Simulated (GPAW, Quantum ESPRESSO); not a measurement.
Consider TiS (P-6m2).

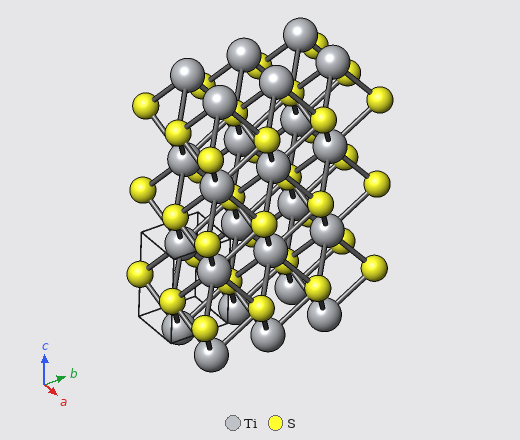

The structure (titanium light grey, sulfur yellow). Bonds to atoms that aren't drawn are left out. 2×3×3 cells are drawn. Some periodic images of atoms are drawn too.

```cif
data_structure
_symmetry_space_group_name_H-M 'P 1'
_symmetry_Int_Tables_number 1
_cell_length_a 3.2672
_cell_length_b 3.2672
_cell_length_c 3.2171
_cell_angle_alpha 90.000
_cell_angle_beta 90.000
_cell_angle_gamma 120.000
_cell_volume 29.74
loop_
_atom_site_label
_atom_site_type_symbol
_atom_site_fract_x
_atom_site_fract_y
_atom_site_fract_z
_atom_site_occupancy
Ti1 Ti 0.66667 0.33333 0.00000 1
S2 S 0.00000 0.00000 0.50000 1
```

Absorber: atom 1, with 6 S at 2.48 Å (trigonal prismatic, site symmetry -6m2). Method: Quantum ESPRESSO XSpectra, LDA, excited-electron core hole (neutral cell), 12-atom cell with 5.7 Å between holes, 6×6×5 k points, dipole transitions, Lorentzian half width 0.3 eV up to 4 eV, rising linearly to 2.5 eV at 25 eV.

Predict the near-edge structure at the Ti L₃ edge.

Main maxima up to 30 eV above the zero (height): 0.9 eV (5.85) and 7.2 eV (0.64). At an L edge the dipole rule selects empty d (and weakly s) states on the absorber, and the strong line at the onset measures the empty part of its d band. 2p–3d multiplets, which reshape such L edges, aren't in a one-electron spectrum. The total-energy difference is 455.52 eV. Two terms are added: -1.48 eV, since the hole is spin-paired here and a spin-polarised one costs that much less in the free atom (computed apart); −2.13 eV, a third of the tabulated L₂–L₃ splitting, since the scalar-relativistic hole is their mean. The photon energy is then 451.91 eV. The tabulated edge of the element is 453.8 eV. The functional leaves an error of a few eV in such absolute values.

The Ti L₃ spectrum (energy from the energy zero of the input (xe0, at the border of filled and empty states); intensity scaled to a mean of 1 over the first 20 eV; the points at xe0, where the cut of filled states can leave a spike, are interpolated; polarised curves are means over the symmetry-equivalent atoms):

```tsv
E (eV)	isotropic	ε ⊥ c	ε ∥ c
-2.0	0.17	0.16	0.18
-0.5	0.90	0.87	0.96
1.0	5.84	5.55	6.42
2.5	1.93	1.95	1.88
4.0	0.53	0.52	0.54
5.5	0.49	0.55	0.37
7.0	0.63	0.67	0.56
8.5	0.54	0.52	0.56
10.0	0.49	0.47	0.52
11.5	0.41	0.41	0.41
13.0	0.40	0.40	0.39
14.5	0.36	0.36	0.36
16.0	0.35	0.35	0.35
17.5	0.38	0.39	0.36
19.0	0.42	0.43	0.40
20.5	0.43	0.43	0.42
22.0	0.42	0.42	0.42
23.5	0.42	0.42	0.43
25.0	0.44	0.43	0.45
26.5	0.46	0.46	0.47
28.0	0.49	0.48	0.49
29.5	0.49	0.49	0.49
31.0	0.48	0.48	0.48
```

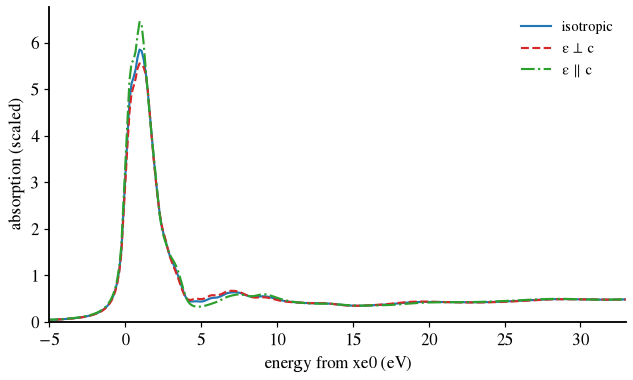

The Ti L₃ edge.

One-electron theory leaves out the 2p–3d multiplets that shape measured L edges of 3d elements, and the L₂ edge isn't added. The unit cell's mesh shows no gap over 0.35 eV. That is right for a metallic compound; for a small-gap or correlated insulator it would be the fault of the functional or of the assumed magnetic order, and the hole would be screened too well. The holes are only 5.7 Å apart, so the shape is probably not converged with cell size; no larger cell was run here. The structure is a computed Materials Project entry and may be a hypothetical form.

Wall times of the underlying runs (LDA, TiS, cutoff 40 Ry), on shared hosts:

| program | run | atoms | k-mesh | core hole | hardware | wall time |
| --- | --- | --- | --- | --- | --- | --- |
| Quantum ESPRESSO's pw.x | SCF | 2 | 9×9×8 | – | 4 MPI ranks of Arm Neoverse V2 | 2.3 s |
| Quantum ESPRESSO's pw.x | SCF | 12 | 5×5×4 | XCH | 4 MPI ranks of Arm Neoverse V2 | 48 s |
| Quantum ESPRESSO's xspectra.x | a stored spectrum broadened anew | 12 | 6×6×5 | XCH | 1 thread of Arm Neoverse V2 | 13 s |

Each time is that of one step. Some steps read the files of earlier runs, which need not all be listed here.

[Banner, clock and machine lines of the logs are left out without a mark of their own.]

[Logs are printed without paths, hosts, clocks, repeated set-up lines and the standing remarks that a program may print on its own settings, such as how far it seeks lower states.]

[Hosts, paths, dates, database ids (printed as entryN), source tags and the programs' standing remarks are cut or masked in the printed files.]

[Lists of maxima count a maximum above −3 eV only where it reaches 4 % of the highest in the window and stands out from its surroundings by 2 % of it (1.5 % where it reaches 55 %); shoulders and weaker maxima are passed over, and of the rest the first, up to two pre-edge ones and the few strongest are named.]

[This study's Quantum ESPRESSO runs used version 7.5.]
